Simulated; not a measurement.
## Single-point calculation, with input and output: MgO

The run: single-point calculation of MgO (Fm-3m, 2 atoms in the cell). Method and program: DFT PBE, scalar-relativistic, plane waves, PAW, no spin polarisation.

The structure derives from a Materials Project entry. Figures and captions count atoms from 1; the log counts them from 0 in places.

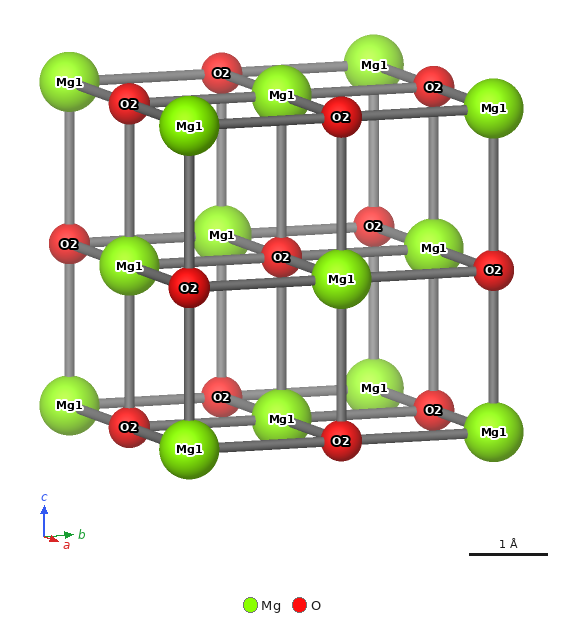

The structure (ball-and-stick view of the cell 4 times as large as that of the calculation, set on its symmetry axes, seen slightly off an axis; atoms are numbered from 1 in the order of the input).

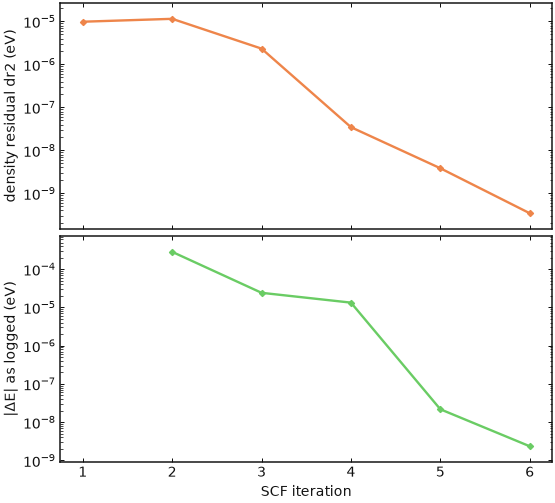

Convergence of the self-consistent field: density residual dr2 and size of the energy change against the SCF iteration. The residual falls almost steadily, with no more than small rises.

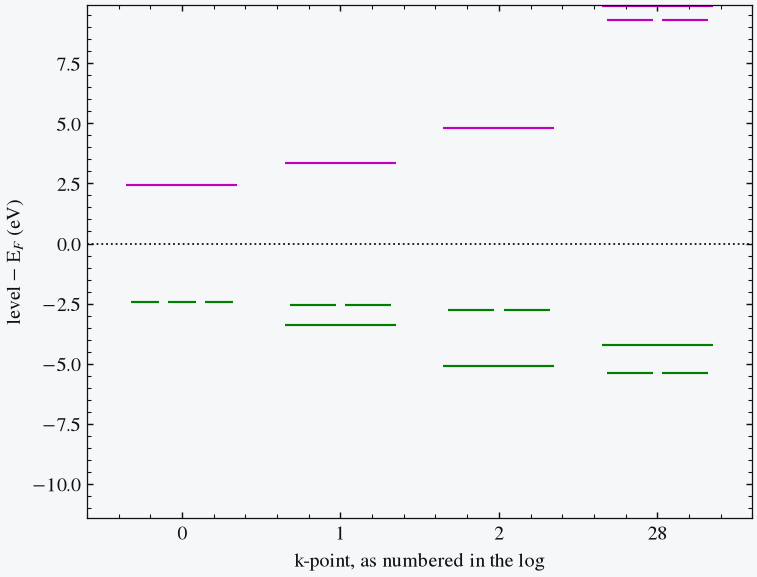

Kohn–Sham levels near the Fermi level (dotted) at the few k-points that the log prints; levels within 0.02 eV of each other stand side by side. Among these points the highest filled and lowest empty levels are 4.87 eV apart, which is the gap on the mesh.

These pictures come from the run below.

**Input file**
```yaml
crystal:
  lattice:
    - [0.0, 2.0970013927, 2.0970013927]
    - [2.0970013927, 0.0, 2.0970013927]
    - [2.0970013927, 2.0970013927, 0.0]
  atoms:
    - { symbol: Mg, position: [0.0, 0.0, 0.0] }
    - { symbol: O, position: [0.5, 0.5, 0.5] }
basis:
  ecutwfc: 420
kpoints:
  mp_grid: { grid: [8, 8, 8] }
hamiltonian:
  xc: pbe
scf:
  occupations: { method: gaussian, width: 0.1 }
output:
  forces: true
  stress: true
  eigenvalues: true
```

Command:
```bash
dft run input.yaml --threads 8 --pin off --max-ram 16384MiB --backend cpu --events-out ev --progress --plain --runs-dir out
```

**Log**
```
Engine: dft, aarch64-unknown-linux-gnu
Pseudopotentials: kind: paw
Pseudopotential: Mg, paw, valence charge 10, recommended cutoff 420 eV (normal), Mg.paw
Pseudopotential: O, paw, valence charge 6, recommended cutoff 420 eV (normal), O.paw
Functional definition: PBE
  parameter kappa = 0.804
  parameter beta = 0.06672455060314922
  exchange = pbe_x(kappa = kappa, mu = beta*pi^2/3)
  correlation = pbe_c(beta = beta)
Crystal: 2 atoms, lattice volume = 18.443 Å³
Basis set: ecut = 420 eV, 339 PW (Γ), exchange–correlation on 40×40×40 points (8 copies of the dense FFT grid, shifted against one another)
Bands: 12, of which v1, the nominal top of the filled ones, is band 8 counted from 1 (7 counted from 0)
Symmetry: 48 space group operations
Space group: Fm-3m (ITA 225), of the structure as read, at distance tolerance 2.6e-5 Å
k-points: 29 of 512
Non-local potential: Mg, projectors of the file, l = 0: 3, l = 1: 2, l = 2: 1
Non-local potential: O, projectors of the file, l = 0: 2, l = 1: 2, l = 2: 1
PAW form: soft (Blöchl's): semilocal exchange-correlation on the pseudo side does not see the compensation charge
PAW one-centre angular grid: Mg, 110 points (default); XC on 64 Gauss nodes
PAW one-centre angular grid: O, 110 points (default); XC on 64 Gauss nodes
Initial density: superposition of atomic densities (neutral atoms: chi_scale 0, normalization atom), corrected by the library's trained network
Initial wavefunctions: pseudopotential atomic-orbital guess
Functional: x = pbe(κ = 0.804, μ = 0.2195149727645171), c = pbe(β = 0.06672455060314922)
SCF iter   1: F=—  HF=-2494.121957 eV  |F-HF|=—  |Δ(HF+E_count)|=         —  Δρ=5.87e-4  dr2=9.85e-6  ethr=1.77e-3  ⟨swp⟩=5.1  Hψ=1964  notcnv=0
preconditioner: auto → none  [insulator: Δε(μ)=4.867 eV  Ē_g=18.691 eV  σ=0.100 eV  W_gap=1.00  n_scr=8 (ndim 8)  ℏωp=24.5 eV  f_vac=0.000  D(μ)=0.00/eV (n_scr^D=0)  ε∞_Penn≈2.7]
SCF iter   2: F=—  HF=-2494.122241 eV  |F-HF|=—  |Δ(HF+E_count)|=   2.85e-4  Δρ=3.90e-4  dr2=1.15e-5  ethr=6.16e-8  ⟨swp⟩=3.3  Hψ=972  notcnv=0
SCF iter   3: F=—  HF=-2494.122266 eV  |F-HF|=—  |Δ(HF+E_count)|=   2.42e-5  Δρ=1.93e-4  dr2=2.33e-6  ethr=6.16e-8  ⟨swp⟩=2.0  Hψ=560  notcnv=0
iter 4 did not close the SCF: its close was put off for the readings that it lacked (scf_convergence_deferred on its scf_iter line)
SCF iter   4: F=-2494.122279 eV  HF=-2494.122279 eV  |F-HF|=4.08e-9  |Δ(HF+E_count)|=   1.34e-5  Δρ=2.47e-5  dr2=3.47e-8  ethr=1.46e-8  ⟨swp⟩=2.0  Hψ=549  notcnv=0
iter 5 did not close the SCF: its close was put off for the readings that it lacked (scf_convergence_deferred on its scf_iter line)
SCF iter   5: F=-2494.122279 eV  HF=-2494.122279 eV  |F-HF|=5.23e-9  |Δ(HF+E_count)|=   2.18e-8  Δρ=6.79e-6  dr2=3.84e-9  ethr=2.17e-10  ⟨swp⟩=2.0  Hψ=532  notcnv=0
SCF iter   6: F=-2494.122279 eV  HF=-2494.122279 eV  |F-HF|=5.83e-10  |Δ(HF+E_count)|=   2.35e-9  Δρ=2.18e-6  dr2=3.45e-10  ethr=2.40e-11  ⟨swp⟩=1.8  Hψ=1072  notcnv=0
SCF 1 converged in 6 iterations: F = -2494.122279 eV  dr2 = 3.45e-10
  greatest PAW one-centre occupation: 1.000 electrons in one spin orbital (limit 2), on the Mg atom at site 0 (counted from 0), in its partial waves of l = 0
SCF converged after 6 iterations
Free energy (F): -2494.122279 eV
Harris-Foulkes:  -2494.122279 eV  (|F-HF|=5.83e-10)
Internal energy: -2494.122279 eV  (E = F + TS)
E sigma→0 (E₀):  -2494.122279 eV
Fermi energy:    10.731844 eV
--- Per-component energies (eV) ---
  E_band       = -289.824279
  E_kinetic    = 256.230528
  E_local      = -1594.291417  (includes V_loc(G=0)·N_el)
  E_nonlocal   = 142.841255
  E_hartree    = 551.485712
  E_xc         = -105.411776
  E_vxc        = -135.097824  (∫ρ·V_xc dr)
  E_paw        = -450.060445  (= ΣΔE_a)
  E_vpaw       = -62.480062  (= ΣTr[D̂ρ^β])
  E_aug_tail   = 0.002518  (compensation charges beyond the density's cutoff)
  E_ewald      = -1294.918655
  E_smearing   = -0.000000  (= −TS)
  E_closure    = 0.000000  (closes the sum)
  Σ components = -2494.122279   (vs F -2494.122279, Δ=0.00e0)
--- Forces (eV/Å), atoms counted from 1 ---
  atom   1  Mg    -0.00000000     0.00000000    -0.00000000
  atom   2  O      0.00000000    -0.00000000     0.00000000
  max |Σ_I F_I| component: 1.74e-29 eV/Å
--- Stress (GPa, compression-positive) ---
        6.901200      -0.000000       0.000000
        0.000000       6.901200      -0.000000
        0.000000      -0.000000       6.901200
  P = ⅓ Tr σ = 6.9012 GPa (69.012 kbar)
--- Band table (eV; the first three rows and the last of 29) ---
  k-point 0: bands = ["-63.9555", "-30.6748", "-30.6748", "-30.6748", "-9.0220", "8.2961", "8.2961", "8.2961", "13.1654", "24.1919", "24.1919", "24.1919"]
  k-point 1: bands = ["-63.9541", "-30.6883", "-30.6761", "-30.6761", "-8.8495", "7.3404", "8.1913", "8.1913", "14.0764", "22.5017", "24.5566", "24.5566"]
  k-point 2: bands = ["-63.9508", "-30.7206", "-30.6793", "-30.6793", "-8.4021", "5.6205", "7.9495", "7.9495", "15.5190", "20.9671", "25.0798", "25.0798"]
  k-point 28: bands = ["-63.9432", "-30.7283", "-30.7283", "-30.7072", "-7.3806", "5.3247", "5.3247", "6.5083", "20.0464", "20.0464", "20.6358", "24.0090"]
```

**Results in brief**

| quantity | value |
| --- | --- |
| outcome | converged |
| space group (tolerance 0.01 Å) | Fm-3m (225) |
| electrons treated | 16 |
| free energy | −2494.1223 eV |
| Fermi energy | 10.732 eV |
| gap on the k-point mesh | 4.87 eV |
| pressure | 6.90 GPa |
| largest force (length of the vector) | under 0.001 eV/Å |
| hardware | 8 threads of Arm Neoverse V1, 24 GiB of memory available, shared host |
| peak memory | 0.26 GiB |

**Notes**

The cell is under a pressure of 6.9 GPa at this level, so it is not at its equilibrium volume.

Time and hardware: the PBE single point behind this (2 atoms in its input) needed 0.24 s on 8 threads of Arm Neoverse V1. The machine was shared with other jobs. The program was a development build.
